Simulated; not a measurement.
**Geometry relaxation of C₂HCl₂FZr**

C₂HCl₂FZr, SMILES C#[C][Zr]([F])([Cl])[Cl], computed with RKS PBE0-D4/def2-TZVP.

The geometry: GFN2-xTB start. Figures and captions count atoms from 1; the log counts them from 0 in places.

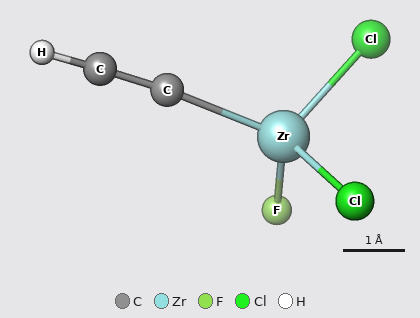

*The input geometry (ball-and-stick view, seen at a tilt). Sticks mark near contacts.*

### The input
```yaml
crystal:
  periodic: [false, false, false]
  atoms:
    - {symbol: C, position_ang: [1.685540, -1.393400, 0.807390]}
    - {symbol: C, position_ang: [0.810560, -0.649940, 0.424710]}
    - {symbol: Zr, position_ang: [-0.820270, 0.558110, -0.364760]}
    - {symbol: F, position_ang: [-2.256220, -0.423330, -1.018260]}
    - {symbol: Cl, position_ang: [-0.198450, 1.917570, -2.077640]}
    - {symbol: Cl, position_ang: [-1.713620, 2.008130, 1.138670]}
    - {symbol: H, position_ang: [2.492450, -2.017140, 1.089870]}
basis:
  gaussian: {orbitals: def2-TZVP}
hamiltonian: {xc: pbe0, dispersion: d4}
relax: {f_tol: 0.005, max_steps: 150}
```

Command:
```bash
dft run in.yaml --threads 4 --pin off --events-out ev --progress --plain --max-ram 10444MiB
```

### Log
```
Functional definition: PBE0
  name "PBE0"
  cite "Adamo & Barone, J. Chem. Phys. 110, 6158 (1999) doi:10.1063/1.478522"
  cite "Perdew, Burke & Ernzerhof, Phys. Rev. Lett. 77, 3865 (1996) doi:10.1103/PhysRevLett.77.3865"
  parent pbe
  parameter a = 0.25
  parameter kappa = 0.804
  parameter beta = 0.06672455060314922
  exchange = (1 - a)*pbe_x(kappa = kappa, mu = beta*pi^2/3) + a*exact_x
  correlation = pbe_c(beta = beta)
1495 factors; their error is unknown
mean field evaluation 1: about -31119.0866 eV, gradient 6.1e1 eV
mean field evaluation 2: about -31087.5323 eV, gradient 1.4e2 eV
mean field evaluation 4: about -31126.0026 eV, gradient 1.8e1 eV
mean field evaluation 8: about -31126.7982 eV, gradient 8.7e-2 eV
mean field evaluation 16: about -31126.9099 eV, gradient 3.3e-4 eV
mean field -31126.90987290 eV, -1143.8928392519 hartree, gradient 5.1e-5 eV, S^2 0.000000; 0 other end points of the search recorded, 0 dependent functions left out
the calculation of the forces begins
reference -31126.90992123 eV, -1143.8928410277 hartree; 34, 34 occupied and 179, 179 virtual orbitals, 1495 factors
relax step   1: F+E_penalty+E_count = -31127.09779108 eV  Δ(F+E_penalty+E_count) = +0.000e0 eV  max|allowed force component| = 8.325e-1 eV/Å  Δτ_max = 0.0000 Å  (30 SCF iters, accepted)
these checks for a lower state are left out or cut short: starts, cluster_reference, orbital_swaps, neighbouring_geometries, increment
1495 factors; their error is unknown
mean field -31127.03229141 eV, -1143.8973380490 hartree, gradient 1.1e-5 eV, S^2 0.000000; 0 other end points of the search recorded, 0 dependent functions left out
the calculation of the forces begins
reference -31127.03234024 eV, -1143.8973398436 hartree; 34, 34 occupied and 179, 179 virtual orbitals, 1495 factors
relax step   2: F+E_penalty+E_count = -31127.21587924 eV  Δ(F+E_penalty+E_count) = -1.181e-1 eV  max|allowed force component| = 2.797e-1 eV/Å  Δτ_max = 0.1594 Å  (40 SCF iters, accepted)
these checks for a lower state are left out or cut short: starts, cluster_reference, orbital_swaps, neighbouring_geometries, increment
1495 factors; their error is unknown
mean field evaluation 32: about -31127.0467 eV, gradient 1.3e-5 eV
mean field -31127.04669394 eV, -1143.8978673323 hartree, gradient 1.3e-5 eV, S^2 0.000000; 0 other end points of the search recorded, 0 dependent functions left out
the calculation of the forces begins
reference -31127.04674263 eV, -1143.8978691215 hartree; 34, 34 occupied and 179, 179 virtual orbitals, 1495 factors
relax step   3: F+E_penalty+E_count = -31127.23260209 eV  Δ(F+E_penalty+E_count) = -1.672e-2 eV  max|allowed force component| = 1.157e-1 eV/Å  Δτ_max = 0.0569 Å  (34 SCF iters, accepted)
these checks for a lower state are left out or cut short: starts, cluster_reference, orbital_swaps, neighbouring_geometries, increment
1495 factors; their error is unknown
mean field -31127.04802254 eV, -1143.8979161575 hartree, gradient 1.1e-5 eV, S^2 0.000000; 0 other end points of the search recorded, 0 dependent functions left out
the calculation of the forces begins
reference -31127.04807121 eV, -1143.8979179460 hartree; 34, 34 occupied and 179, 179 virtual orbitals, 1495 factors
relax step   4: F+E_penalty+E_count = -31127.23398856 eV  Δ(F+E_penalty+E_count) = -1.386e-3 eV  max|allowed force component| = 8.599e-2 eV/Å  Δτ_max = 0.0138 Å  (35 SCF iters, accepted)
these checks for a lower state are left out or cut short: starts, cluster_reference, orbital_swaps, neighbouring_geometries, increment
1495 factors; their error is unknown
mean field -31127.05032717 eV, -1143.8980008509 hartree, gradient 2.7e-5 eV, S^2 0.000000; 0 other end points of the search recorded, 0 dependent functions left out
the calculation of the forces begins
reference -31127.05037582 eV, -1143.8980026389 hartree; 34, 34 occupied and 179, 179 virtual orbitals, 1495 factors
relax step   5: F+E_penalty+E_count = -31127.23631757 eV  Δ(F+E_penalty+E_count) = -2.329e-3 eV  max|allowed force component| = 3.054e-2 eV/Å  Δτ_max = 0.0421 Å  (32 SCF iters, accepted)
these checks for a lower state are left out or cut short: starts, cluster_reference, orbital_swaps, neighbouring_geometries, increment
1495 factors; their error is unknown
mean field -31127.05040177 eV, -1143.8980035926 hartree, gradient 1.1e-5 eV, S^2 0.000000; 0 other end points of the search recorded, 0 dependent functions left out
the calculation of the forces begins
reference -31127.05045041 eV, -1143.8980053801 hartree; 34, 34 occupied and 179, 179 virtual orbitals, 1495 factors
relax step   6: F+E_penalty+E_count = -31127.23641936 eV  Δ(F+E_penalty+E_count) = -1.018e-4 eV  max|allowed force component| = 5.274e-3 eV/Å  Δτ_max = 0.0104 Å  (35 SCF iters, accepted)
these checks for a lower state are left out or cut short: starts, cluster_reference, orbital_swaps, neighbouring_geometries, increment
1495 factors; their error is unknown
mean field -31127.05040005 eV, -1143.8980035293 hartree, gradient 1.1e-5 eV, S^2 0.000000; 0 other end points of the search recorded, 0 dependent functions left out
the calculation of the forces begins
reference -31127.05044869 eV, -1143.8980053168 hartree; 34, 34 occupied and 179, 179 virtual orbitals, 1495 factors
relax step   7: F+E_penalty+E_count = -31127.23642434 eV  Δ(F+E_penalty+E_count) = -4.981e-6 eV  max|allowed force component| = 3.678e-4 eV/Å  Δτ_max = 0.0026 Å  (37 SCF iters, accepted)
1495 factors; their error is unknown
mean field evaluation 64: about -31127.0503 eV, gradient 3.2e-1 eV
```

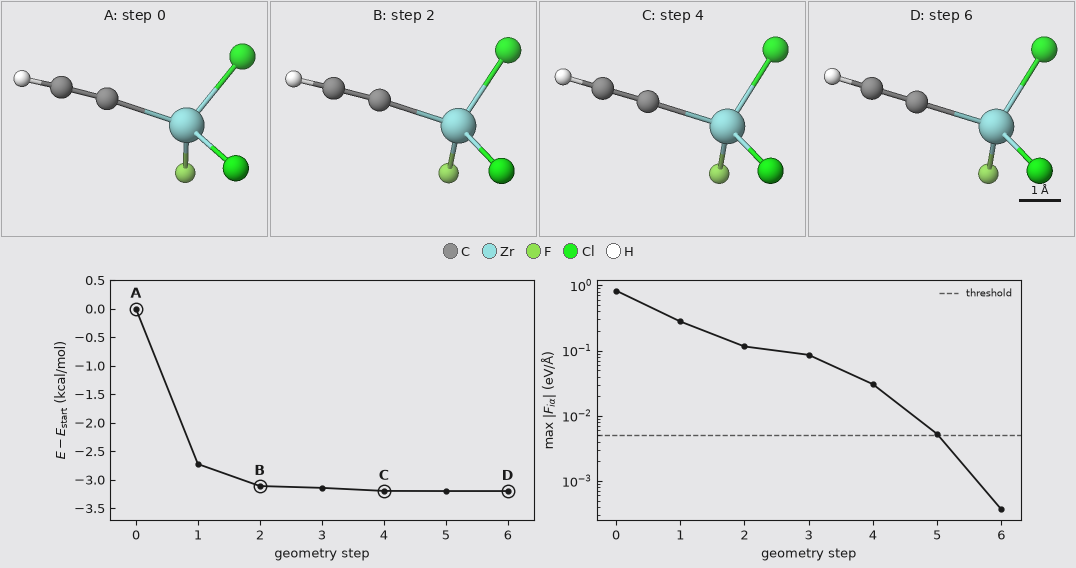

*Frames of the relaxation (ball-and-stick view, seen at a tilt) above the curves, on which the letters mark them (the first geometry is step 0 here and step 1 in the log).*

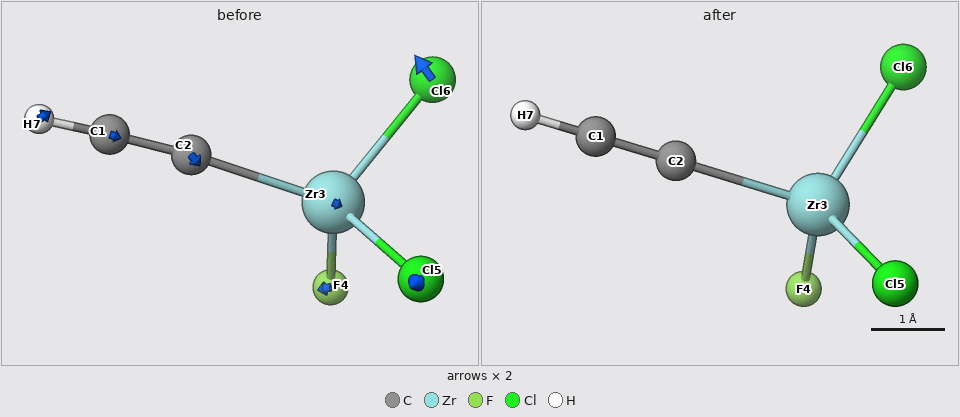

*Before (left) and after (right) the relaxation, at one scale (ball-and-stick view, seen at a tilt). The blue arrows give the displacements, magnified 2 times.*

After 6 geometry steps the energy has fallen by 3.20 kcal/mol. Largest force component: 0.83 eV/Å at the start, 0.00037 eV/Å at the end. Cl6 moves most after the best rigid fit: 0.22 Å. Largest moves by element: Cl 0.22 Å, C 0.11 Å, F 0.10 Å, H 0.10 Å, Zr 0.07 Å. Among the contacts that change: Zr3–Cl5 2.273 → 2.327 Å, Zr3–F4 1.858 → 1.880 Å, C2–Zr3 2.178 → 2.158 Å, C1–H7 1.058 → 1.068 Å. Among the angles that change: Cl5–Zr3–Cl6 103.0° → 111.1°, C2–Zr3–F4 114.4° → 108.4°, C2–Zr3–Cl5 113.6° → 108.5°. (Atoms are counted from 1 in the order of the input.)

```
mean field -31127.05040005 eV, -1143.8980035293 hartree, gradient 1.1e-5 eV, S^2 0.000000; 1 other end points of the search recorded, 0 dependent functions left out
the calculation of the forces begins
reference -31127.05044869 eV, -1143.8980053168 hartree; 34, 34 occupied and 179, 179 virtual orbitals, 1495 factors
Total energy: -31127.23647298 eV, -1143.9048415835 hartree
Atom 0 at     1.640440    -1.328483     0.765260 Å, force     0.000008    -0.000118     0.000029 eV/Å
Atom 1 at     0.738204    -0.630677     0.345722 Å, force    -0.000057    -0.000051    -0.000169 eV/Å
Atom 2 at    -0.869714     0.598493    -0.403730 Å, force    -0.000005    -0.000368    -0.000006 eV/Å
Atom 3 at    -2.246925    -0.528660    -1.009404 Å, force     0.000022     0.000234     0.000019 eV/Å
Atom 4 at    -0.055366     1.885931    -2.162539 Å, force    -0.000015     0.000087    -0.000048 eV/Å
Atom 5 at    -1.639837     1.944738     1.330820 Å, force     0.000187    -0.000131     0.000055 eV/Å
Atom 6 at     2.433188    -1.941342     1.133850 Å, force    -0.000140     0.000347     0.000121 eV/Å
Dipole moment:     0.258621    -0.209851     0.120536 e Å
```

### Trajectory as extended XYZ (Å, eV, eV/Å), 7 frames, from step=1 to step=7
```
7
Properties=species:S:1:pos:R:3:forces:R:3 step=1 energy=-31127.09779
C     1.6855   -1.3934    0.8074    0.2311  -0.0391  -0.0743
C     0.8106   -0.6499    0.4247   -0.4740   0.2572  -0.1364
Zr   -0.8203    0.5581   -0.3648    0.2891  -0.3415   0.1209
F    -2.2562   -0.4233   -1.0183   -0.4414  -0.6024  -0.1865
Cl   -0.1984    1.9176   -2.0776    0.4579   0.4599  -0.7515
Cl   -1.7136    2.0081    1.1387   -0.2932   0.5218   0.8325
H     2.4924   -2.0171    1.0899    0.2305  -0.2559   0.1953
7
Properties=species:S:1:pos:R:3:forces:R:3 step=2 energy=-31127.21588
C     1.6409   -1.3658    0.7814    0.0096   0.1451  -0.1559
C     0.7690   -0.6128    0.3927   -0.2589   0.1616  -0.0608
Zr   -0.8562    0.6139   -0.3860   -0.0918  -0.0611  -0.0345
F    -2.2040   -0.5705   -0.9862    0.2797   0.2756   0.1211
Cl   -0.0799    1.9230   -2.1707   -0.0840  -0.2155   0.2467
Cl   -1.7113    2.0157    1.2898    0.1424  -0.2338  -0.2116
H     2.4415   -2.0035    1.0789    0.0030  -0.0718   0.0950
7
Properties=species:S:1:pos:R:3:forces:R:3 step=3 energy=-31127.23260
C     1.6270   -1.3401    0.7727    0.0669   0.0777  -0.1117
C     0.7536   -0.5917    0.3793    0.0343  -0.0938   0.0754
Zr   -0.8590    0.6095   -0.3888   -0.1157   0.0388  -0.0520
F    -2.2092   -0.5538   -0.9907    0.0275   0.0291   0.0123
Cl   -0.0554    1.8825   -2.1644    0.0014  -0.0073   0.0138
Cl   -1.6826    1.9713    1.3109    0.0185  -0.0141  -0.0061
H     2.4256   -1.9778    1.0809   -0.0330  -0.0304   0.0684
7
Properties=species:S:1:pos:R:3:forces:R:3 step=4 energy=-31127.23399
C     1.6297   -1.3370    0.7721    0.0719   0.0534  -0.0860
C     0.7529   -0.5953    0.3741   -0.0261  -0.0505   0.0357
Zr   -0.8649    0.6074   -0.3938   -0.0029   0.0092   0.0020
F    -2.2186   -0.5493   -0.9957   -0.0096  -0.0024  -0.0042
Cl   -0.0541    1.8818   -2.1632    0.0014   0.0060  -0.0052
Cl   -1.6717    1.9642    1.3156    0.0022   0.0013   0.0045
H     2.4267   -1.9719    1.0909   -0.0370  -0.0169   0.0531
7
Properties=species:S:1:pos:R:3:forces:R:3 step=5 energy=-31127.23632
C     1.6410   -1.3303    0.7647   -0.0184   0.0290  -0.0116
C     0.7428   -0.6219    0.3532    0.0134  -0.0305   0.0069
Zr   -0.8695    0.5992   -0.4012    0.0050   0.0072  -0.0003
F    -2.2441   -0.5309   -1.0075    0.0033  -0.0035   0.0014
Cl   -0.0548    1.8840   -2.1617   -0.0012  -0.0004   0.0011
Cl   -1.6480    1.9492    1.3265    0.0016  -0.0008   0.0009
H     2.4325   -1.9493    1.1259   -0.0038  -0.0009   0.0017
7
Properties=species:S:1:pos:R:3:forces:R:3 step=6 energy=-31127.23642
C     1.6405   -1.3287    0.7650    0.0032  -0.0027   0.0013
C     0.7386   -0.6294    0.3474   -0.0053   0.0039  -0.0028
Zr   -0.8695    0.5990   -0.4030   -0.0009  -0.0026  -0.0011
F    -2.2455   -0.5296   -1.0088    0.0004   0.0012   0.0005
Cl   -0.0553    1.8856   -2.1624    0.0005   0.0008  -0.0007
Cl   -1.6417    1.9461    1.3299    0.0002   0.0002   0.0011
H     2.4329   -1.9430    1.1318    0.0019  -0.0008   0.0016
7
Properties=species:S:1:pos:R:3:forces:R:3 step=7 energy=-31127.23642
C     1.6404   -1.3285    0.7653    0.0000  -0.0001   0.0000
C     0.7382   -0.6307    0.3457   -0.0001  -0.0001  -0.0002
Zr   -0.8697    0.5985   -0.4037    0.0000  -0.0004   0.0000
F    -2.2469   -0.5287   -1.0094    0.0000   0.0002   0.0000
Cl   -0.0554    1.8859   -2.1625    0.0000   0.0001   0.0000
Cl   -1.6398    1.9447    1.3308    0.0002  -0.0001   0.0001
H     2.4332   -1.9413    1.1339   -0.0001   0.0003   0.0001
```

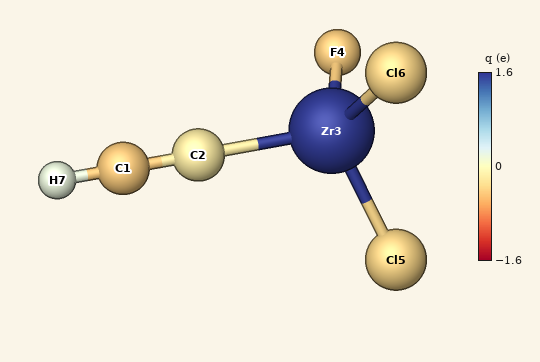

*Mulliken charges, as the colour of each atom (ball-and-stick view, seen at a tilt; atoms are numbered from 1 in the order of the input).*

By element: C −0.43 to −0.17, Zr +1.55, F −0.42, Cl −0.36 and H +0.19 e.

### Results in brief

| quantity | value |
| --- | --- |
| outcome | converged |
| total energy | −31127.2365 eV |
| mean-field energy | −31127.0504 eV |
| dispersion energy | −0.1860 eV |
| SCF solution under orbital rotations | stable |
| largest force (length of the vector) at the end | under 0.001 eV/Å |
| dipole moment | 1.70 D |
| hardware | 4 threads of Arm Neoverse V1, 23 GiB of memory available, shared host |
| wall time | 38 s (CPU time 2.3 min) |
| peak memory | 0.65 GiB |
